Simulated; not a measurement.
## Run report: SnHOF2 (charge +1), single-point calculation

SnHOF2, charge +1, computed with RKS r2SCAN0-d3bjatm/def2-mTZVP.

Some settings of this run were made unusual or wrong on purpose. The geometry comes from this level: PBE0-D4/def2-TZVP.

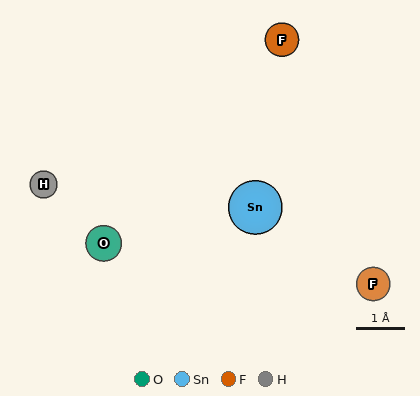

The structure (ball-and-stick view, seen at a tilt). Sticks are drawn by distance; a stretched bond gets none, so the picture shows separate pieces.

The input:
```yaml
crystal:
  periodic: [false, false, false]
  atoms:
    - {symbol: O, position_ang: [-0.825446, 2.361145, -0.611103]}
    - {symbol: Sn, position_ang: [-0.393220, -0.897477, 1.092902]}
    - {symbol: F, position_ang: [3.073831, -1.862774, 0.605321]}
    - {symbol: F, position_ang: [-2.325236, -3.235486, -0.869990]}
    - {symbol: H, position_ang: [0.564367, 3.495321, -0.295365]}
basis:
  gaussian: {orbitals: def2-mTZVP}
total_charge: 1
hamiltonian: {xc: {name: r2SCAN0}, dispersion: d3bjatm, pseudopotentials: {relativity: scalar}}
```

Command:
```bash
dft run in.yaml --threads 4 --pin off --events-out ev --progress --plain --max-ram 10444MiB
```

The program's output:
```
Functional definition: r2SCAN0
  name "r2SCAN0"
  cite "Bursch, Neugebauer, Ehlert & Grimme, J. Chem. Phys. 156, 134105 (2022) doi:10.1063/5.0086040"
  cite "Furness, Kaplan, Ning, Perdew & Sun, J. Phys. Chem. Lett. 11, 8208 (2020) doi:10.1021/acs.jpclett.0c02405"
  cite "Furness, Kaplan, Ning, Perdew & Sun, J. Phys. Chem. Lett. 11, 9248 (2020) doi:10.1021/acs.jpclett.0c03077"
  parent r2scan
  parameter a = 0.25
  parameter k0 = 0.174
  parameter k1 = 0.065
  parameter a1 = 4.9479
  exchange = (1 - a)*r2scan_x(k0 = k0, k1 = k1, a1 = a1) + a*exact_x
  correlation = r2scan_c
910 factors; their error is unknown
mean field evaluation 1: about -13241.3289 eV, gradient 1.5e2 eV
mean field evaluation 2: about -12102.2123 eV, gradient 4.2e2 eV
mean field evaluation 4: about -12792.5510 eV, gradient 2.9e2 eV
mean field evaluation 8: about -13296.4244 eV, gradient 6.7e1 eV
mean field evaluation 16: about -13308.6511 eV, gradient 2.3e-1 eV
mean field evaluation 32: about -13308.7970 eV, gradient 4.1e-3 eV
mean field evaluation 64: about -13308.7870 eV, gradient 7.2e-1 eV
mean field evaluation 96: about -13308.7958 eV, gradient 5.9e-2 eV
mean field evaluation 128: about -13307.8459 eV, gradient 1.8e1 eV
mean field evaluation 160: about -13308.7965 eV, gradient 5.3e-2 eV
mean field -13308.79700933 eV, -489.0892690661 hartree, gradient 3.7e-6 eV, S^2 0.000000; 8 other end points of the search recorded, 0 dependent functions left out
reference -13308.79702105 eV, -489.0892694969 hartree; 24, 24 occupied and 77, 77 virtual orbitals, 910 factors
Total energy: -13308.81854196 eV, -489.0900603757 hartree
Relativity: scalar
```

Outcome:

| quantity | value |
| --- | --- |
| outcome | converged |
| total energy | −13308.8185 eV |
| mean-field energy | −13308.7970 eV |
| dispersion energy | −0.0215 eV |
| SCF solution under orbital rotations | stable |
| hardware | 4 threads of Arm Neoverse V1, 23 GiB of memory available, shared host |
| wall time | 18 s (CPU time 67 s) |
| peak memory | 0.23 GiB |

What went wrong:

This input holds a deliberate fault: the coordinates are scaled as if typed in the wrong unit. The program still converged, but the numbers can't be taken as results for the intended system.
